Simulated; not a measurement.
# Fe4N: which magnetic order is lowest, part 2 of 2

Wanted: the moments of Fe4N and the energy of each order that was tried.

Plane-wave spin-polarised DFT; first run at PBE; each input names its own settings.

So far, largest site moment (μB): step 2 (run 1 (ferro ++++)) 2.96; step 3 (start 2: antiferro q=(1/2,1/2,1/2) +−+−+−+−) 3.10.

## (4) Start 3: antiferro q=(0,0,1/2) +−+−+−−+

Level of this step: PBE; plane-wave spin-polarised DFT, collinear, PAW, self-consistent single point; PAW set soft_1.

The density is converged from the given moments; the state reached depends on that start.

This order needs a doubled cell of 10 atoms.

This run holds the same structure in another cell (a 7.347 → 3.674 Å, b 5.195 → 3.674 Å, c 5.195 → 7.347 Å, α 60.0 → 90.0°, β 45.0 → 90.0°, γ 45.0 → 90.0°).

The input, input.yaml:

```yaml
crystal:
  lattice:
    - [3.673673, 0.0, 0.0]
    - [0.0, 3.673673, 0.0]
    - [0.0, 0.0, 7.347346]
  atoms:
    - { symbol: Fe, position: [0.0, 0.5, 0.25], spin: 2.8 }
    - { symbol: Fe, position: [0.0, 0.5, 0.75], spin: -2.8 }
    - { symbol: Fe, position: [0.5, 0.5, 0.0], spin: 2.8 }
    - { symbol: Fe, position: [0.5, 0.5, 0.5], spin: -2.8 }
    - { symbol: Fe, position: [0.5, 0.0, 0.25], spin: 2.8 }
    - { symbol: Fe, position: [0.5, 0.0, 0.75], spin: -2.8 }
    - { symbol: Fe, position: [0.0, 0.0, 0.0], spin: -2.8 }
    - { symbol: Fe, position: [0.0, 0.0, 0.5], spin: 2.8 }
    - { symbol: "N", position: [0.5, 0.5, 0.25] }
    - { symbol: "N", position: [0.5, 0.5, 0.75] }
magnetization:
  spin_polarized: true
kpoints:
  mp_grid: { grid: [8, 8, 4] }
hamiltonian:
  xc: pbe
  pseudopotentials: { kind: paw, paw: { folder: soft_1 } }
scf:
  occupations: { method: fermi_dirac, width: 0.05 }
  lower_state_search: "off"
checkpoint:
  write: ground.run
  compress: false
  write_wavefunctions: false
  write_every: 100000
```

Command:

```console
> dft run input.yaml --threads 4 --pin off --max-ram 8192MiB --backend cpu --events-out ev --progress --plain --runs-dir out
```

Numbers of over 12 decimals in the logs are rounded to 6 here.

Log:

```text
[...]
Crystal: 10 atoms, lattice volume = 99.159 Å³
Basis set: ecut = 420 eV, 1921 PW (Γ)
Bands: 97, of which v1, the nominal top of the filled ones, is band 69 counted from 1 (68 counted from 0)
Symmetry: 8 space group operations
[...]
k-points: 45 of 256 (time reversal used)
[...]
Starting moments: Σ|m| = 22.4 μB on 8 of 10 sites
[...]
k-point 0 ↑: bands = [... 65 lower, 18.2813, 18.4500, 18.6747, 18.6747, 18.7556, 19.3885, 19.3901, 19.5592, ... 24 higher]
  k-point 1 ↑: bands = [... 65 lower, 18.3230, 18.4489, 18.7135, 18.7135, 18.8727, 19.3886, 19.3899, 19.4843, ... 24 higher]
  k-point 2 ↑: bands = [... 65 lower, 18.4259, 18.4477, 18.7670, 18.7670, 19.0338, 19.3645, 19.3889, 19.3897, ... 24 higher]
  k-point 44 ↓: bands = [... 65 lower, 18.0970, 18.2434, 18.6236, 18.9550, 19.4999, 19.5438, 19.6475, 19.7319, ... 24 higher]
[key lines of the parts left out:]
SCF converged after 66 iterations
Magnetization: 0.0000 μB (69.0000 up, 69.0000 down)
Free energy (F): -36611.677485 eV
Fermi energy:    18.938300 eV
```

Run time: 2.5 min. Hardware: 4 threads of Intel Xeon Platinum 8488C (Sapphire Rapids), shared host; peak memory 1.8 GiB; 9.6 min of CPU time.

Site moment by atom:

| atom | site moment (μB) |
| --- | --- |
| Fe1 | 0.00 |
| Fe2 | 0.00 |
| Fe3 | -1.65 |
| Fe4 | 1.65 |
| Fe5 | 0.00 |
| Fe6 | 0.00 |
| Fe7 | -2.96 |
| Fe8 | 2.96 |
| N9 | 0.00 |
| N10 | 0.00 |

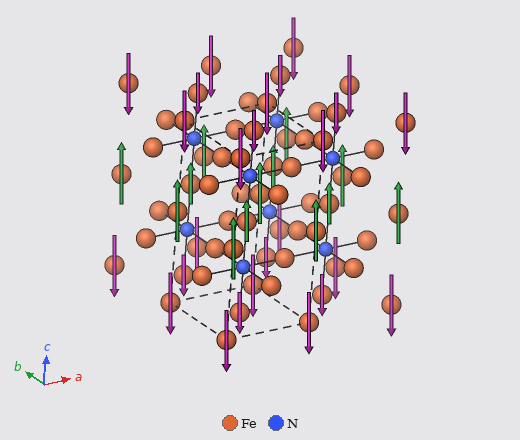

Site moment as arrows, the longest 2.96 μB. Up and down stand for the sign. Arrows give size and sign along the axis of quantisation, drawn up and down the page. The two directions have two colours. 2×2×1 cells are drawn. Some periodic images of atoms are drawn too.

The run ends antiferromagnetic, with moments up to 2.96 μB; some typed moments turned over, 17.5 meV an atom above the first run in free energy.

## (5) Order 4, typed as antiferro ++−−

input.yaml, the sections that differ from step 4:

```yaml
crystal:
  lattice:
    - [3.673673, 0.0, 0.0]
    - [0.0, 3.673673, 0.0]
    - [0.0, 0.0, 3.673673]
  atoms:
    - { symbol: Fe, position: [0.0, 0.5, 0.5], spin: 2.8 }
    - { symbol: Fe, position: [0.5, 0.5, 0.0], spin: 2.8 }
    - { symbol: Fe, position: [0.5, 0.0, 0.5], spin: -2.8 }
    - { symbol: Fe, position: [0.0, 0.0, 0.0], spin: -2.8 }
    - { symbol: "N", position: [0.5, 0.5, 0.5] }
kpoints:
  mp_grid: { grid: [8, 8, 8] }
# magnetization, hamiltonian, scf, checkpoint: as in step 4
```

Log:

```text
[...]
Crystal: 5 atoms, lattice volume = 49.579 Å³
Basis set: ecut = 420 eV, 949 PW (Γ)
Bands: 49, of which v1, the nominal top of the filled ones, is band 35 counted from 1 (34 counted from 0)
Symmetry: 16 space group operations
[...]
k-points: 75 of 512
[...]
Starting moments: Σ|m| = 11.2 μB on 4 of 5 sites
[...]
k-point 0 ↑: bands = [... 31 lower, 20.3871, 20.3871, 20.3872, 20.5263, 20.5263, 20.6209, 20.9955, 20.9955, ... 10 higher]
  k-point 1 ↑: bands = [... 31 lower, 20.3285, 20.3286, 20.3874, 20.4486, 20.4646, 20.5487, 20.6871, 20.6871, ... 10 higher]
  k-point 2 ↑: bands = [... 31 lower, 19.9802, 19.9802, 20.1605, 20.1790, 20.2789, 20.2789, 20.3879, 20.4788, ... 10 higher]
  k-point 74 ↓: bands = [... 31 lower, 17.8418, 18.1719, 18.1720, 18.1720, 18.4200, 18.4200, 18.4200, 18.4601, ... 10 higher]
[key lines of the parts left out:]
SCF converged after 50 iterations
Magnetization: -7.7292 μB (30.6354 up, 38.3646 down)
Free energy (F): -18305.926228 eV
Fermi energy:    18.845414 eV
```

Elapsed: 50 s, on 4 threads; peak memory 1.4 GiB; 3.1 min of CPU time.

The run ends ferromagnetic, with moments up to 2.96 μB; some typed moments turned over.

## (6) Run 5 (antiferro q=(0,1/2,1/2) +−+−+−+−)

The cell is doubled to 10 atoms to hold this order.

input.yaml, the sections that differ from step 5:

```yaml
crystal:
  lattice:
    - [3.673673, 0.0, 0.0]
    - [0.0, 7.347346, 0.0]
    - [0.0, 3.673673, 3.673673]
  atoms:
    - { symbol: Fe, position: [0.0, 0.0, 0.5], spin: 2.8 }
    - { symbol: Fe, position: [0.0, 0.5, 0.5], spin: -2.8 }
    - { symbol: Fe, position: [0.5, 0.25, 0.0], spin: 2.8 }
    - { symbol: Fe, position: [0.5, 0.75, 0.0], spin: -2.8 }
    - { symbol: Fe, position: [0.5, 0.75, 0.5], spin: 2.8 }
    - { symbol: Fe, position: [0.5, 0.25, 0.5], spin: -2.8 }
    - { symbol: Fe, position: [0.0, 0.0, 0.0], spin: 2.8 }
    - { symbol: Fe, position: [0.0, 0.5, 0.0], spin: -2.8 }
    - { symbol: "N", position: [0.5, 0.0, 0.5] }
    - { symbol: "N", position: [0.5, 0.5, 0.5] }
kpoints:
  mp_grid: { grid: [8, 4, 8] }
# magnetization, hamiltonian, scf, checkpoint: as in step 5
```

Log:

```text
[...]
Crystal: 10 atoms, lattice volume = 99.159 Å³
Basis set: ecut = 420 eV, 1941 PW (Γ)
Bands: 97, of which v1, the nominal top of the filled ones, is band 69 counted from 1 (68 counted from 0)
Symmetry: 4 space group operations
[...]
k-points: 65 of 256 (time reversal used)
[...]
Starting moments: Σ|m| = 22.4 μB on 8 of 10 sites
[...]
Free energy (F): -36611.391080 eV
[...]
Internal energy: -36611.318869 eV  (E = F + TS)
E sigma→0 (E₀):  -36611.354974 eV
Entropy (-TS):   -0.072211 eV (-7.221 meV/atom)
Fermi energy:    18.935510 eV
[...]
[key lines of the parts left out:]
SCF converged after 35 iterations
Magnetization: 0.0000 μB (69.0000 up, 69.0000 down)
```

Wall time 41 s (4 threads); peak memory 0.98 GiB.

The run ends antiferromagnetic, with moments up to 2.96 μB; some typed moments fell under 0.15 μB, 46.1 meV an atom above the first run in free energy.

## (7) Run 6 (antiferro q=(0,0,1/2) +−+−−+−+)

This order needs a doubled cell of 10 atoms.

input.yaml, the sections that differ from step 6:

```yaml
crystal:
  lattice:
    - [3.673673, 0.0, 0.0]
    - [0.0, 3.673673, 0.0]
    - [0.0, 0.0, 7.347346]
  atoms:
    - { symbol: Fe, position: [0.0, 0.5, 0.25], spin: 2.8 }
    - { symbol: Fe, position: [0.0, 0.5, 0.75], spin: -2.8 }
    - { symbol: Fe, position: [0.5, 0.5, 0.0], spin: 2.8 }
    - { symbol: Fe, position: [0.5, 0.5, 0.5], spin: -2.8 }
    - { symbol: Fe, position: [0.5, 0.0, 0.25], spin: -2.8 }
    - { symbol: Fe, position: [0.5, 0.0, 0.75], spin: 2.8 }
    - { symbol: Fe, position: [0.0, 0.0, 0.0], spin: -2.8 }
    - { symbol: Fe, position: [0.0, 0.0, 0.5], spin: 2.8 }
    - { symbol: "N", position: [0.5, 0.5, 0.25] }
    - { symbol: "N", position: [0.5, 0.5, 0.75] }
kpoints:
  mp_grid: { grid: [8, 8, 4] }
# magnetization, hamiltonian, scf, checkpoint: as in step 6
```

Log:

```text
[...]
Crystal: 10 atoms, lattice volume = 99.159 Å³
Basis set: ecut = 420 eV, 1921 PW (Γ)
Bands: 97, of which v1, the nominal top of the filled ones, is band 69 counted from 1 (68 counted from 0)
Symmetry: 8 space group operations
[...]
k-points: 45 of 256 (time reversal used)
[...]
Starting moments: Σ|m| = 22.4 μB on 8 of 10 sites
[...]
k-point 0 ↑: bands = [... 65 lower, 18.3156, 18.5491, 18.7638, 18.8009, 18.8009, 19.4844, 19.5107, 19.7098, ... 24 higher]
  k-point 1 ↑: bands = [... 65 lower, 18.3886, 18.5486, 18.7871, 18.7871, 18.9516, 19.4875, 19.5068, 19.6395, ... 24 higher]
  k-point 2 ↑: bands = [... 65 lower, 18.5129, 18.5481, 18.7773, 18.7773, 19.1944, 19.4932, 19.5002, 19.5161, ... 24 higher]
  k-point 44 ↓: bands = [... 65 lower, 18.2907, 18.3341, 18.4413, 18.9595, 19.5936, 19.6542, 19.7163, 19.7259, ... 24 higher]
[key lines of the parts left out:]
SCF converged after 74 iterations
Magnetization: 0.0000 μB (69.0000 up, 69.0000 down)
Free energy (F): -36611.771345 eV
Fermi energy:    19.000028 eV
```

It took 2.6 min on 4 threads; peak memory 1.8 GiB.

The run ends antiferromagnetic, with moments up to 2.90 μB; some typed moments turned over, 8.11 meV an atom above the first run in free energy.

## (8) The states side by side

Lowest of the starts tried; no proof of the ground state; «order kept» is no where a typed moment turned over or fell under 0.15 μB. Ranking, by row:

| typed order | final state | order kept | energy over the lowest (meV an atom) | energy (meV a magnetic atom) | largest moment (μB) | net moment (μB a cell) | atoms |
| --- | --- | --- | --- | --- | --- | --- | --- |
| ferro ++++ | ferromagnetic | yes | 0 | 0 | 2.963 | 7.729 | 5 |
| antiferro ++-- | ferromagnetic | no | 0 | 0 | 2.963 | -7.729 | 5 |
| antiferro q=(0,0,1/2) +-+--+-+ | antiferromagnetic | no | 8.111 | 10.14 | 2.896 | 0 | 10 |
| antiferro q=(0,0,1/2) +-+-+--+ | antiferromagnetic | no | 17.5 | 21.87 | 2.962 | 0 | 10 |
| antiferro q=(0,1/2,1/2) +-+-+-+- | antiferromagnetic | no | 46.14 | 57.67 | 2.96 | 0 | 10 |
| antiferro q=(1/2,1/2,1/2) +-+-+-+- | antiferromagnetic | no | 93.41 | 116.8 | 3.103 | 0 | 10 |

## (9) Summary of results

| Property | Result |
| --- | --- |
| lowest state found | ferromagnetic (typed ferro ++++) |
| largest site moment in that state | 2.96 μB |
| net moment a cell in that state | 7.73 μB |
| next state | antiferromagnetic, 10.1 meV a magnetic atom higher |

Of the runs that finished, the ferromagnetic state from the start «ferro ++++» lies lowest, with moments up to 2.96 μB, 10 meV a magnetic atom below the next, an antiferromagnetic state. 5 of 6 starts lost or turned typed moments, so their energies belong to the state reached, not the one typed. A coupling run on the lowest state with moments reads a negative rotation (-111 meV a cell at q = (0.00, 0.00, -0.50) of its cell, a point of a coarse mesh), so another order, collinear or not, may lie lower; for orders in the ranking the self-consistent energies outweigh this reading. These are free energies at a smearing of 0.05 eV; extrapolated to zero width the step to the next state is 6.59 meV a magnetic atom.

Caveats: Only free energies at a smearing of 0.05 eV are compared; with states at the Fermi level the differences shift at zero width. Only 5 distinct end states were reached, which is no proof of the ground state: further patterns and wavevectors are not in the ranking. The cell is a computed entry of a database, at its computed volume; whether it is the phase that this substance takes at low temperature was not checked, so the results belong to this structure alone. The program's own search for lower states was off in the run that this rests on.

[Logs and program files are shortened in this print: banners, set-up blocks, solver, clock and traceback lines can be left out without a mark of their own.]

[Logs are printed without paths, hosts, clocks, repeated set-up lines and the standing remarks that a program may print on its own settings, such as how far it seeks lower states.]

[Hosts, paths, dates, database ids (printed as entryN), source tags and the programs' standing remarks are cut or masked in the printed files.]

[Where a cell is said to come from a database of computed structures, the database is the Materials Project.]
